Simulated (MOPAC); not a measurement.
**CH2O2 (formic acid): MNDOD**

Aim: the adiabatic ionisation energy of CH2O2 (formic acid) at MNDOD, from 2 runs. 

The calculation is run with MOPAC 23.2.5.

2 further runs of the same task are left out: 2 set aside as unsound or not needed.

**What was measured.**

From CRC Handbook of Chemistry and Physics, for the gas at 298.15 K: heat of formation -90.5 kcal/mol.

The runs below are set against these values where they give the same quantity.

## Step 1: The structure to begin with

CH2O2 has 5 atoms, charge 0, and is taken as a singlet. SMILES: `O=CO`. All atoms were displaced at random from a relaxed shape. The run starts from this shape.

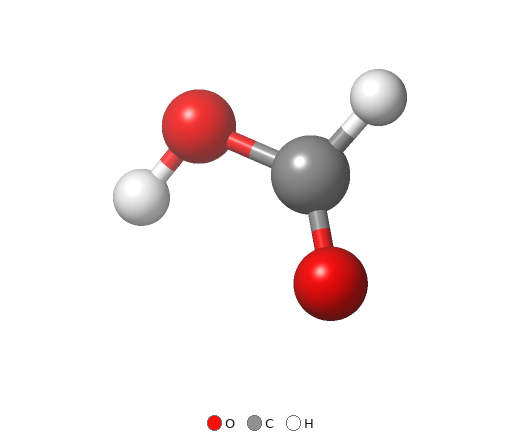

The structure, seen from a chosen angle (oxygen red, carbon grey, hydrogen white).

## Step 2: A structure relaxation at MNDOD

mol.mop reads:

```
MULLIK CYCLES=300 GNORM=0.01 DISP BONDS EF MNDOD AUX(PRECISION=9) THREADS=1
job CH2O2
O=CO
O     -0.386974    -0.436926     1.195942
C     -0.254955    -0.342069     0.021789
O      0.469148     0.593794    -0.602215
H     -0.637289    -1.060760    -0.714208
H      0.785726     1.213836     0.074964
```

Started as:

```sh
$ mopac mol.mop
```

mol.out:

```text
MOPAC v23.2.5
MNDOD CALCULATION RESULTS
[...]
 *  GNORM      - EXIT WHEN GRADIENT NORM DROPS BELOW 0.010
[...]
           Empirical Formula: C H2 O2  =     5 atoms
      MOLECULAR POINT GROUP   :   Cs
[...]
 CYCLE:     1 TIME:   0.000 TIME LEFT:  2.00D  GRAD.:   187.666 HEAT: -86.75908
[...]
 CYCLE:    28 TIME:   0.000 TIME LEFT:  2.00D  GRAD.:     0.035 HEAT: -92.57568
[...]
     SCF FIELD WAS ACHIEVED
[...]
                              SUM =        -92.57568 KCAL/MOL = FINAL HEAT OF FORMATION
          TOTAL ENERGY            =       -801.15887 EV
          ELECTRONIC ENERGY       =      -1702.24523 EV
          CORE-CORE REPULSION     =        901.08636 EV
          COSMO AREA              =         71.35 SQUARE ANGSTROMS
          COSMO VOLUME            =         52.67 CUBIC ANGSTROMS
          GRADIENT NORM           =          0.03478          =       0.01556 PER ATOM
          IONIZATION POTENTIAL    =         11.739627 EV
          HOMO LUMO ENERGIES (EV) =        -11.740  0.961
          NO. OF FILLED LEVELS    =          9
          MOLECULAR WEIGHT        =         46.0256         POINT GROUP:  Cs
[...]
                             CARTESIAN COORDINATES
   1    O       -0.391103455    -0.427883504     1.214734523
   2    C       -0.254343175    -0.379345376    -0.003499309
   3    O        0.465561455     0.614061319    -0.576483888
   4    H       -0.668641755    -1.086499783    -0.744537093
   5    H        0.845708917     1.251480117     0.015198480
           Empirical Formula: C H2 O2  =     5 atoms
      MOLECULAR POINT GROUP   :   Cs
[...]
              NET ATOMIC CHARGES AND DIPOLE CONTRIBUTIONS
  ATOM NO.   TYPE          CHARGE      No. of ELECS.   s-Pop       p-Pop
    1          O          -0.369351        6.3694     1.88916     4.48019
    2          C           0.359777        3.6402     1.23569     2.40453
    3          O          -0.312965        6.3130     1.80619     4.50677
    4          H           0.106503        0.8935     0.89350
    5          H           0.216036        0.7840     0.78396
 DIPOLE           X         Y         Z       TOTAL
 POINT-CHG.     0.090    -0.077    -1.659     1.664
 HYBRID         0.169     0.276     0.208     0.384
 SUM            0.259     0.199    -1.452     1.488
[...]
 * JOB ENDED NORMALLY *
[...]
```

Run time: 0.06 s. Hardware: 1 thread of Arm Neoverse N1, shared host.

Step by step:

```tsv
step	energy from the first frame kept (eV)	largest force (eV/Å)
0	0.0000	5.3060
2	-0.1960	1.8213
4	-0.2369	0.6900
6	-0.2498	0.2334
8	-0.2514	0.0611
10	-0.2519	0.0291
12	-0.2521	0.0355
14	-0.2522	0.0182
16	-0.2522	0.0045
18	-0.2522	0.0010
20	-0.2522	0.0010
22	-0.2522	0.0010
24	-0.2522	0.0011
26	-0.2522	0.0011
27	-0.2522	0.0010
```

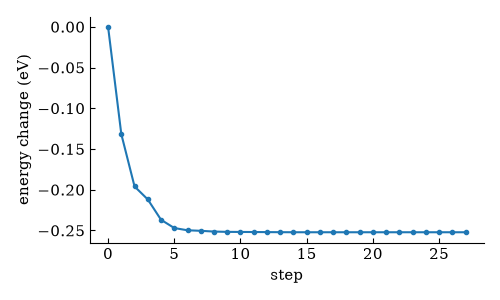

Energy along the run.

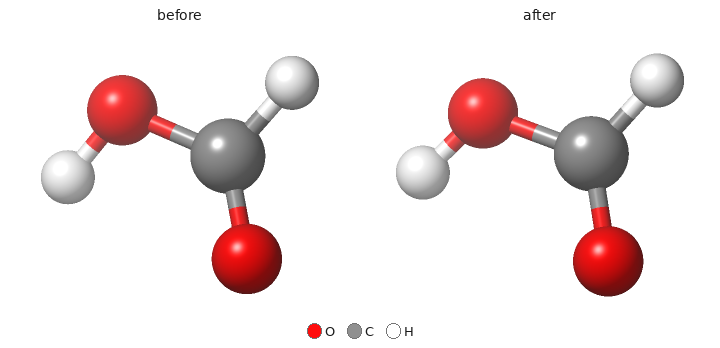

Before and after, at one scale.

After the run. Bond lengths: O1–C2 1.227 Å, C2–O3 1.354 Å, C2–H4 1.105 Å, O3–H5 0.949 Å. Angles: O1–C2–O3 120.6°, O1–C2–H4 126.8°, O3–C2–H4 112.6°, C2–O3–H5 116.2°.

## Step 3: The doublet cation: a structure relaxation at MNDOD

mol.mop reads:

```
MNDOD CYCLES=300 GNORM=0.05 DOUBLET DISP CHARGE=1 AUX(PRECISION=6) T=10M THREADS=1
CH2O2 optimise

O     -0.391103 1    -0.427884 1     1.214735 1
C     -0.254343 1    -0.379345 1    -0.003499 1
O      0.465561 1     0.614061 1    -0.576484 1
H     -0.668642 1    -1.086500 1    -0.744537 1
H      0.845709 1     1.251480 1     0.015198 1
```

Started as:

```sh
$ mopac mol.mop
```

mol.out:

```text
MOPAC v23.2.5
MNDOD CALCULATION RESULTS
[...]
 *  GNORM      - EXIT WHEN GRADIENT NORM DROPS BELOW 0.050
[...]
           Empirical Formula: C H2 O2  =     5 atoms
      MOLECULAR POINT GROUP   :   Cs
[...]
 CYCLE:     1 TIME:   0.000 TIME LEFT: 10.00M  GRAD.:   205.209 HEAT:  159.9803
[...]
 CYCLE:    21 TIME:   0.000 TIME LEFT: 10.00M  GRAD.:     0.032 HEAT:  153.5055
[...]
     SCF FIELD WAS ACHIEVED
[...]
                              SUM =        153.50549 KCAL/MOL = FINAL HEAT OF FORMATION
          TOTAL ENERGY            =       -790.48799 EV
          ELECTRONIC ENERGY       =      -1683.38014 EV
          CORE-CORE REPULSION     =        892.89215 EV
          COSMO AREA              =         72.09 SQUARE ANGSTROMS
          COSMO VOLUME            =         53.17 CUBIC ANGSTROMS
          GRADIENT NORM           =          0.03181          =       0.01423 PER ATOM
          IONIZATION POTENTIAL    =         20.475575 EV
          ALPHA SOMO LUMO (EV)    =        -20.975 -7.564
          BETA  SOMO LUMO (EV)    =        -20.476 -9.408
          NO. OF ALPHA ELECTRONS  =          9
          NO. OF BETA  ELECTRONS  =          8
          MOLECULAR WEIGHT        =         46.0256         POINT GROUP:  Cs
[...]
                             CARTESIAN COORDINATES
   1    O       -0.407324780    -0.448196825     1.243968250
   2    C       -0.233010477    -0.352041540    -0.037471554
   3    O        0.461048340     0.608012330    -0.570070220
   4    H       -0.689141588    -1.114223490    -0.722264533
   5    H        0.875177546     1.289979711    -0.031824042
           Empirical Formula: C H2 O2  =     5 atoms
      MOLECULAR POINT GROUP   :   Cs
[...]
              NET ATOMIC CHARGES AND DIPOLE CONTRIBUTIONS
  ATOM NO.   TYPE          CHARGE      No. of ELECS.   s-Pop       p-Pop
    1          O           0.125219        5.8748     1.91318     3.96160
    2          C           0.428983        3.5710     1.27769     2.29333
    3          O          -0.121441        6.1214     1.78353     4.33791
    4          H           0.257414        0.7426     0.74259
    5          H           0.309825        0.6902     0.69018
 DIPOLE           X         Y         Z       TOTAL
 POINT-CHG.    -0.361    -0.652    -0.936     1.196
 HYBRID         0.212     0.363     0.381     0.567
 SUM           -0.149    -0.289    -0.555     0.643
[...]
                    (S**2)  =    0.756423
[...]
 * JOB ENDED NORMALLY *
[...]
```

Run time: 0.06 s. Hardware: 1 thread of Arm Neoverse N1, shared host.

Steps, from the record of the run:

```tsv
step	energy from the first frame kept (eV)	largest force (eV/Å)
0	0.0000	6.7075
1	-0.1268	4.3214
2	-0.1953	2.9820
3	-0.2206	2.5542
4	-0.2611	0.9269
5	-0.2641	1.4389
6	-0.2642	1.0305
7	-0.2643	1.4077
8	-0.2800	0.3032
9	-0.2806	0.0648
10	-0.2807	0.0258
11	-0.2807	0.0204
12	-0.2807	0.0121
13	-0.2808	0.0091
14	-0.2808	0.0223
15	-0.2808	0.0092
16	-0.2808	0.0039
17	-0.2808	0.0029
18	-0.2808	0.0020
19	-0.2808	0.0019
20	-0.2808	0.0009
```

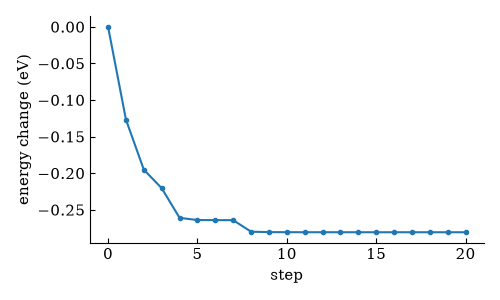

Energy along the run.

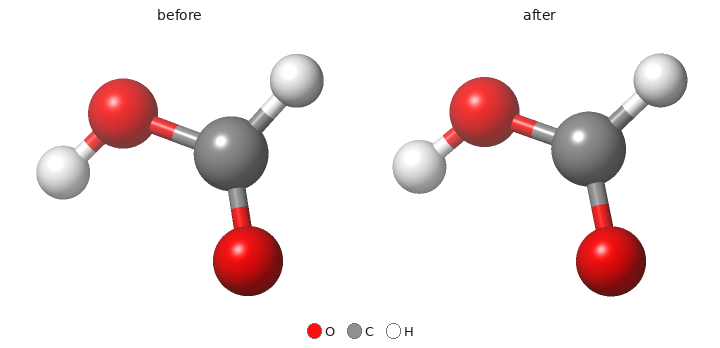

Before and after, at one scale.

After the run. Bond lengths: O1–C2 1.297 Å, C2–O3 1.299 Å, C2–H4 1.122 Å, O3–H5 0.962 Å. Angles: O1–C2–O3 122.1°, O1–C2–H4 119.9°, O3–C2–H4 118.0°, C2–O3–H5 121.6°.

## Step 4: Summary of results

At MNDOD:

| quantity | value |
| --- | --- |
| run 1, MNDOD: total energy at the end | -29.44205 Eh |
| run 1, MNDOD: dipole moment | 1.49 D |
| run 1, MNDOD: HOMO energy | -11.74 eV |
| run 1, MNDOD: LUMO energy | 0.96 eV |
| run 1, MNDOD: HOMO–LUMO gap | 12.70 eV |
| run 1, MNDOD: heat of formation | -92.6 kcal/mol |
| doublet cation: total energy at the end | -29.04990 Eh |
| doublet cation: HOMO energy (over α and β) | -20.48 eV |
| doublet cation: LUMO energy (over α and β) | -9.41 eV |
| doublet cation: heat of formation | 153.5 kcal/mol |
| doublet cation: ⟨S²⟩ | 0.756 |
| adiabatic ionisation energy (to the doublet cation, no zero-point term) | 10.671 eV |

In words: The adiabatic ionisation energy (to the doublet cation, no zero-point term) is 10.67 eV (1030 kJ/mol). The optimisation (run 1, MNDOD) took 27 steps and changed the energy by -0.252 eV. The measured heat of formation at 298 K is -90.5 kcal/mol (CRC Handbook of Chemistry and Physics); the method is off by -2.1 kcal/mol. The optimisation (doublet cation) took 20 steps and changed the energy by -0.281 eV.
